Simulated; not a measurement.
# Al: a line through an energy map, part 2 of 2

One line of a two-coordinate grid on Al (Im-3m, No. 229; 8 atoms in the cell): shift of Al1 along [0 1 0] is varied, at shift of Al1 along [1 0 0] = −0.944 Å.

DFT PBE, scalar-relativistic, plane waves, PAW. The steps go on from the part before.

### 7 Point (−0.944 Å, −0.472 Å)

File input.yaml:

```yaml
crystal:
  lattice:
    - [3.2349246271, -3.2349246271, -3.2349246271]
    - [-3.2349246271, 3.2349246271, -3.2349246271]
    - [3.2349246271, 3.2349246271, 3.2349246271]
  atoms:
    - { symbol: Al, position: [0.3540924274, 0.4270462137, -0.218861359] }
    - { symbol: Al, position: [0.5, 0.0, 0.0] }
    - { symbol: Al, position: [0.0, 0.5, 0.0] }
    - { symbol: Al, position: [0.0, 0.0, 0.0] }
    - { symbol: Al, position: [0.5, 0.5, 0.5] }
    - { symbol: Al, position: [0.5, 0.0, 0.5] }
    - { symbol: Al, position: [0.0, 0.5, 0.5] }
    - { symbol: Al, position: [0.0, 0.0, 0.5] }
basis:
  ecutwfc: 420
kpoints:
  mp_grid: { grid: [10, 10, 10] }
hamiltonian:
  xc: pbe
  pseudopotentials: { kind: paw, paw: { folder: soft_1 } }
scf:
  occupations: { method: gaussian, width: 0.15 }
output:
  forces: true
  stress: true
  eigenvalues: true
```

Started as:

```console
dft run input.yaml --threads 4 --pin off --max-ram 8192MiB --backend cpu --events-out ev --progress --plain --runs-dir out
```

Output (excerpt; [...] marks lines left out):

```text
Warning: RAYON_NUM_THREADS=4 ignored (pool sized by the plan → 4); use --threads N
[...]
Pseudopotentials: kind: paw
Pseudopotential: Al, paw, valence charge 3, recommended cutoff 420 eV (normal), <dir>
Functional definition: PBE
[...]
Crystal: 8 atoms, lattice volume = 135.411 Å³
Basis set: ecut = 420 eV, 2659 PW (Γ), exchange–correlation on 80×80×80 points (8 copies of the dense FFT grid, shifted against one another)
Bands: 20, of which v1, the nominal top of the filled ones, is band 12 counted from 1 (11 counted from 0)
Symmetry: 2 space group operations
Space group: Cm (ITA 8), of the structure as read, at distance tolerance 5.1e-5 Å
k-points: 282 of 1000 (time reversal used)
[...]
SCF iter   1: F=—  HF=-4297.032608 eV  |F-HF|=—  |Δ(HF+E_count)|=         —  Δρ=3.30e-2  dr2=3.26e0  ethr=3.10e-3  ⟨swp⟩=7.2  Hψ=35489  notcnv=0
[...]
Entropy (-TS):   -0.034526 eV (-4.316 meV/atom)
Fermi energy:    7.567398 eV
[...]
--- Forces (eV/Å), atoms counted from 1 ---
  atom   1  Al     6.23841028     5.51384207     0.00000000
  atom   2  Al    -0.01465445     0.34823819    -0.21542554
  atom   3  Al    -0.01465445     0.34823819     0.21542554
  atom   4  Al    -0.04628372     0.00194580     0.00000000
  atom   5  Al    -1.99360197    -3.28319498    -4.64899240
  atom   6  Al    -0.08739652     0.02597002     0.00000000
  atom   7  Al    -2.08821276     0.32816491     0.00000000
  atom   8  Al    -1.99360197    -3.28319498     4.64899240
[...]
--- Stress (GPa, compression-positive) ---
        7.009959       4.145450       0.000000
        4.145450       8.073900       0.000000
        0.000000       0.000000      16.066435
  P = ⅓ Tr σ = 10.3834 GPa (103.834 kbar)
--- Band table (eV; the first three rows and the last of 282) ---
  k-point 0: bands = ["-3.5193", "1.9566", "2.6660", "2.6954", "3.2616", "3.2930", "3.3389", "3.7918", "3.8858", "3.8949", "4.2208", "4.2848", "5.3413", "9.2725", "9.4638", "9.7111", "10.4485", "10.5635", "12.4453", "14.0554"]
[...]
```

Run time: 15 s. Hardware: 4 threads of AMD EPYC 7R43 (Zen 3), shared host; peak memory 0.93 GiB.

On the map this point reads 3.3 eV.

### 8 Changed: mixing.algorithm broyden, mixing.beta 0.1, preconditioner none, ecutwfc left out

Changes to input.yaml since step 7:

```diff
@@ -14,4 +14,2 @@
     - { symbol: Al, position: [0.0, 0.0, 0.5] }
-basis:
-  ecutwfc: 420
 kpoints:
@@ -23,5 +21,6 @@
   occupations: { method: gaussian, width: 0.15 }
+  mixing: { algorithm: broyden, beta: 0.1, preconditioner: none }
 output:
   forces: true
+  eigenvalues: true
   stress: true
-  eigenvalues: true
```

Started as:

```console
dft run input.yaml --threads 4 --pin off --max-ram 8192MiB --backend cpu --events-out ev --progress --plain --runs-dir out
```

Output (excerpt; [...] marks lines left out):

```text
Warning: RAYON_NUM_THREADS=4 ignored (pool sized by the plan → 4); use --threads N
[...]
Pseudopotentials: kind: paw
Pseudopotential: Al, paw, valence charge 3, recommended cutoff 420 eV (normal), <dir>
Functional definition: PBE
[...]
Crystal: 8 atoms, lattice volume = 135.411 Å³
Basis set: ecut = 420 eV, 2659 PW (Γ), exchange–correlation on 80×80×80 points (8 copies of the dense FFT grid, shifted against one another)
Bands: 20, of which v1, the nominal top of the filled ones, is band 12 counted from 1 (11 counted from 0)
Symmetry: 2 space group operations
Space group: Cm (ITA 8), of the structure as read, at distance tolerance 5.1e-5 Å
k-points: 282 of 1000 (time reversal used)
[...]
SCF iter   1: F=—  HF=-4297.032584 eV  |F-HF|=—  |Δ(HF+E_count)|=         —  Δρ=3.30e-2  dr2=3.26e0  ethr=3.10e-3  ⟨swp⟩=7.2  Hψ=35489  notcnv=0
[...]
Entropy (-TS):   -0.034527 eV (-4.316 meV/atom)
Fermi energy:    7.567412 eV
[...]
--- Forces (eV/Å), atoms counted from 1 ---
  atom   1  Al     6.23847826     5.51387191     0.00000000
  atom   2  Al    -0.01465997     0.34825993    -0.21544088
  atom   3  Al    -0.01465997     0.34825993     0.21544088
  atom   4  Al    -0.04627688     0.00193776     0.00000000
  atom   5  Al    -1.99361389    -3.28323056    -4.64905110
  atom   6  Al    -0.08738266     0.02595305     0.00000000
  atom   7  Al    -2.08828531     0.32818386     0.00000000
  atom   8  Al    -1.99361389    -3.28323056     4.64905110
[...]
--- Stress (GPa, compression-positive) ---
        7.010011       4.145482       0.000000
        4.145482       8.073972       0.000000
        0.000000       0.000000      16.066537
  P = ⅓ Tr σ = 10.3835 GPa (103.835 kbar)
--- Band table (eV; the first three rows and the last of 282) ---
  k-point 0: bands = ["-3.5193", "1.9567", "2.6660", "2.6955", "3.2616", "3.2930", "3.3389", "3.7918", "3.8858", "3.8949", "4.2208", "4.2847", "5.3413", "9.2725", "9.4638", "9.7111", "10.4485", "10.5635", "12.4453", "14.0555"]
[...]
```

Run time: 22 s. Hardware: 4 threads of AMD EPYC 7R43 (Zen 3), shared host; peak memory 0.92 GiB.

| run | ending | energy change | pressure (GPa) | gap (eV) | force (eV/Å) | cycles | time |
| --- | --- | --- | --- | --- | --- | --- | --- |
| step 7 | converged | 0 | 10.4 | 0.00 | 8.33 | 7 | 15 s |
| variant | converged | 0.0 meV/atom | 10.4 | 0.00 | 8.33 | 13 | 22 s |

Same state: the changed mixing leaves the energy within 0.5 meV/atom. Cost: 13 SCF cycles against 7, 22 s against 15 s.

### 9 Point (−0.944 Å, −0.236 Å)

Changes to input.yaml since step 7:

```diff
@@ -6,3 +6,3 @@
   atoms:
-    - { symbol: Al, position: [0.3540924274, 0.4270462137, -0.218861359] }
+    - { symbol: Al, position: [0.3540924274, 0.4635231068, -0.1823844658] }
     - { symbol: Al, position: [0.5, 0.0, 0.0] }
```

Started as:

```console
dft run input.yaml --threads 4 --pin off --max-ram 8192MiB --backend cpu --events-out ev --progress --plain --runs-dir out
```

Output (excerpt; [...] marks lines left out):

```text
Warning: RAYON_NUM_THREADS=4 ignored (pool sized by the plan → 4); use --threads N
[...]
Pseudopotentials: kind: paw
Pseudopotential: Al, paw, valence charge 3, recommended cutoff 420 eV (normal), <dir>
Functional definition: PBE
[...]
Crystal: 8 atoms, lattice volume = 135.411 Å³
Basis set: ecut = 420 eV, 2659 PW (Γ), exchange–correlation on 80×80×80 points (8 copies of the dense FFT grid, shifted against one another)
Bands: 20, of which v1, the nominal top of the filled ones, is band 12 counted from 1 (11 counted from 0)
Symmetry: 2 space group operations
Space group: Cm (ITA 8), of the structure as read, at distance tolerance 5.1e-5 Å
k-points: 282 of 1000 (time reversal used)
[...]
SCF iter   1: F=—  HF=-4297.857145 eV  |F-HF|=—  |Δ(HF+E_count)|=         —  Δρ=3.04e-2  dr2=2.74e0  ethr=3.10e-3  ⟨swp⟩=7.3  Hψ=35421  notcnv=0
[...]
Entropy (-TS):   -0.035794 eV (-4.474 meV/atom)
Fermi energy:    7.580209 eV
[...]
--- Forces (eV/Å), atoms counted from 1 ---
  atom   1  Al     5.34445978     2.81097969     0.00000000
  atom   2  Al    -0.20493235     0.72468199    -0.60465986
  atom   3  Al    -0.20493235     0.72468199     0.60465986
  atom   4  Al    -0.06756004    -0.00115158     0.00000000
  atom   5  Al    -1.13916472    -2.25511707    -2.65814930
  atom   6  Al    -0.08082595     0.04943916     0.00000000
  atom   7  Al    -2.50786994     0.20160805     0.00000000
  atom   8  Al    -1.13916472    -2.25511707     2.65814930
[...]
--- Stress (GPa, compression-positive) ---
        7.018458       2.139546       0.000000
        2.139546       7.784621       0.000000
        0.000000       0.000000       9.769509
  P = ⅓ Tr σ = 8.1909 GPa (81.909 kbar)
--- Band table (eV; the first three rows and the last of 282) ---
  k-point 0: bands = ["-3.4909", "2.0750", "2.6951", "2.7125", "3.2959", "3.3932", "3.4033", "3.7953", "3.8170", "3.8385", "4.2494", "4.2705", "5.1859", "9.3197", "9.3729", "9.7348", "10.4906", "10.5885", "12.5701", "14.1719"]
[...]
```

Wall time 16 s (4 threads of AMD EPYC 7R43 (Zen 3), shared host); peak memory 0.92 GiB.

On the map this point reads 2.3 eV.

### 10 Point (−0.944 Å, 0.000 Å)

Changes to input.yaml since step 9:

```diff
@@ -6,3 +6,3 @@
   atoms:
-    - { symbol: Al, position: [0.3540924274, 0.4635231068, -0.1823844658] }
+    - { symbol: Al, position: [0.3540924274, 0.5, -0.1459075726] }
     - { symbol: Al, position: [0.5, 0.0, 0.0] }
```

Started as:

```console
dft run input.yaml --threads 4 --pin off --max-ram 8192MiB --backend cpu --events-out ev --progress --plain --runs-dir out
```

Output (excerpt; [...] marks lines left out):

```text
Warning: RAYON_NUM_THREADS=4 ignored (pool sized by the plan → 4); use --threads N
[...]
Pseudopotentials: kind: paw
Pseudopotential: Al, paw, valence charge 3, recommended cutoff 420 eV (normal), <dir>
Functional definition: PBE
[...]
Crystal: 8 atoms, lattice volume = 135.411 Å³
Basis set: ecut = 420 eV, 2659 PW (Γ), exchange–correlation on 80×80×80 points (8 copies of the dense FFT grid, shifted against one another)
Bands: 20, of which v1, the nominal top of the filled ones, is band 12 counted from 1 (11 counted from 0)
Symmetry: 8 space group operations
Space group: I4mm (ITA 107), of the structure as read, at distance tolerance 5.1e-5 Å
k-points: 102 of 1000 (time reversal used)
[...]
SCF iter   1: F=—  HF=-4298.131610 eV  |F-HF|=—  |Δ(HF+E_count)|=         —  Δρ=2.95e-2  dr2=2.55e0  ethr=3.10e-3  ⟨swp⟩=7.4  Hψ=12844  notcnv=0
[...]
Entropy (-TS):   -0.036490 eV (-4.561 meV/atom)
Fermi energy:    7.585757 eV
[...]
--- Forces (eV/Å), atoms counted from 1 ---
  atom   1  Al     5.04823531    -0.00000000     0.00000000
  atom   2  Al    -0.55982852     1.35988077    -1.35988077
  atom   3  Al    -0.55982852     1.35988077     1.35988077
  atom   4  Al    -0.07358631     0.00000000     0.00000000
  atom   5  Al    -0.55982852    -1.35988077    -1.35988077
  atom   6  Al    -0.07358631     0.00000000     0.00000000
  atom   7  Al    -2.66173678     0.00000000     0.00000000
  atom   8  Al    -0.55982852    -1.35988077     1.35988077
[...]
--- Stress (GPa, compression-positive) ---
        7.040874       0.000000       0.000000
        0.000000       7.629213       0.000000
        0.000000       0.000000       7.629213
  P = ⅓ Tr σ = 7.4331 GPa (74.331 kbar)
--- Band table (eV; the first three rows and the last of 102) ---
  k-point 0: bands = ["-3.4811", "2.1257", "2.7047", "2.7047", "3.2885", "3.4594", "3.4594", "3.7371", "3.7763", "3.8548", "4.2658", "4.2658", "5.1239", "9.3374", "9.3374", "9.7434", "10.5092", "10.5984", "12.6248", "14.2333"]
[...]
```

It took 5.5 s on 4 threads of AMD EPYC 7R43 (Zen 3), shared host; peak memory 0.57 GiB.

That is 2.0 eV from the zero.

### 11 What came out

What follows sums up all 2 parts.

| shift of Al1 along [0 1 0] (Å) | step | energy (eV) | slope (eV per Å) | pressure (GPa) | largest force on an atom (eV/Å) |
| --- | --- | --- | --- | --- | --- |
| −1.180 | – | 9.2 | −9.9 | 22.6 | 15.2 |
| −0.944 | 3 | 6.9 | −9.3 | 18.0 | 13.2 |
| −0.708 | 5 | 4.9 | −7.8 | 13.8 | 11.0 |
| −0.472 | 7 | 3.3 | −5.5 | 10.4 | 8.3 |
| −0.236 | 9 | 2.3 | −2.8 | 8.2 | 6.0 |
| 0.000 | 10 | 2.0 | 0.0 | 7.4 | 5.0 |
| 0.236 | – | 2.3 | 2.8 | 8.2 | 6.0 |
| 0.472 | – | 3.3 | 5.5 | 10.4 | 8.3 |
| 0.708 | – | 4.9 | 7.8 | 13.8 | 11.0 |
| 0.944 | – | 6.9 | 9.3 | 18.0 | 13.2 |
| 1.180 | – | 9.2 | 9.9 | 22.6 | 15.2 |

Energies count from the relaxed crystal. Rows without a step come from runs not printed here or follow by symmetry. Slopes come from the forces (and the stress, where the cell changes), not from differences of energies.

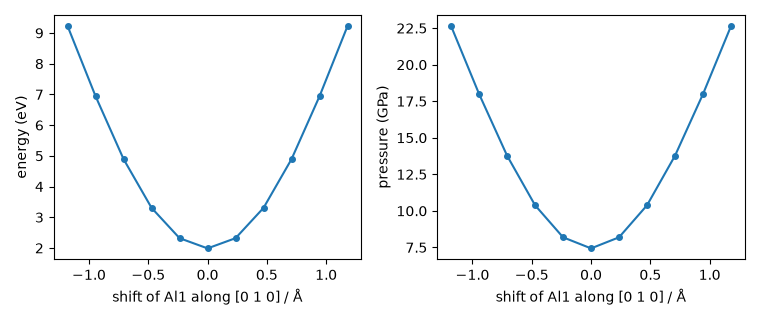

Energy and pressure along the line.

| run | outcome |
| --- | --- |
| step 4, run with xc pbesol, eigensolver.kind davidson, ecutwfc left out (against step 3) | converged; the pressure goes from 18.0 to 16.4 GPa; the largest force goes from 13.22 to 13.13 eV/Å |
| step 6, run with eigensolver.kind davidson, ecutwfc left out (against step 5) | 0.0 meV/atom |
| step 8, run with mixing.algorithm broyden, mixing.beta 0.1, preconditioner none, ecutwfc left out (against step 7) | 0.0 meV/atom |

**Reading.** The lowest point of the line is at 0.000 Å, 2.0 eV from the zero. A fit to energies and slopes at the lowest point and its two neighbours puts the minimum at 0.0000 Å, with a curvature of about 12 eV per Å². The highest point computed, at −1.180 Å, lies 7.2 eV above the lowest. This is one cut through a surface in two coordinates; the map's lowest point lies off it. A rigid map gives upper bounds: relaxing the other coordinates can only lower a point. The host is rigid and the atom is kept to this plane, so wells and barriers of the map are not those of diffusion.
